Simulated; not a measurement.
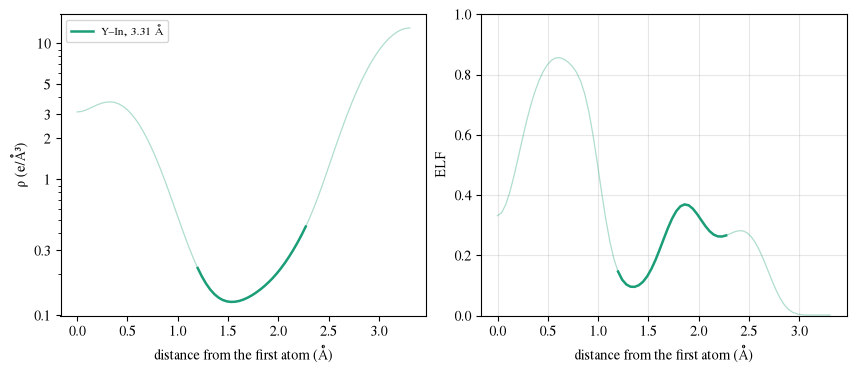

YIn. Valence electron density and ELF along straight lines between neighbouring atoms. Thin, pale parts lie inside the atomic spheres.

Space group Pm-3m; changed on purpose from its base cell (equal engineering shear yz, xz and xy +0.0000, equal normal strain along x, y and z +0.0300); computed pressure about −5 GPa in this cell.

Level of theory: DFT PBEsol, scalar-relativistic, plane waves, PAW.

The density is the valence pseudo-density of a PAW calculation; it isn't the true density close to the nuclei.

```xyz
2
Lattice="3.8174 0.0000 0.0000 0.0000 3.8174 0.0000 0.0000 0.0000 3.8174" Properties=species:S:1:pos:R:3 pbc="T T T"
Y     1.9087    1.9087    1.9087
In    0.0000    0.0000    0.0000
```

**What can be read from the curves?**

Y–In (3.31 Å): the density is about 0.13 e/Å³ at the midpoint; the ELF is about 0.25 at the midpoint and 0.10 at its lowest between the atoms: no localised pair shows between them.

Timing: the PBEsol single point behind this (2 atoms in its input) took 2.9 s of wall time on one thread of Intel Xeon 6975P-C (Granite Rapids), with a peak memory of 0.42 GiB. The host was shared, and the program was a development build.
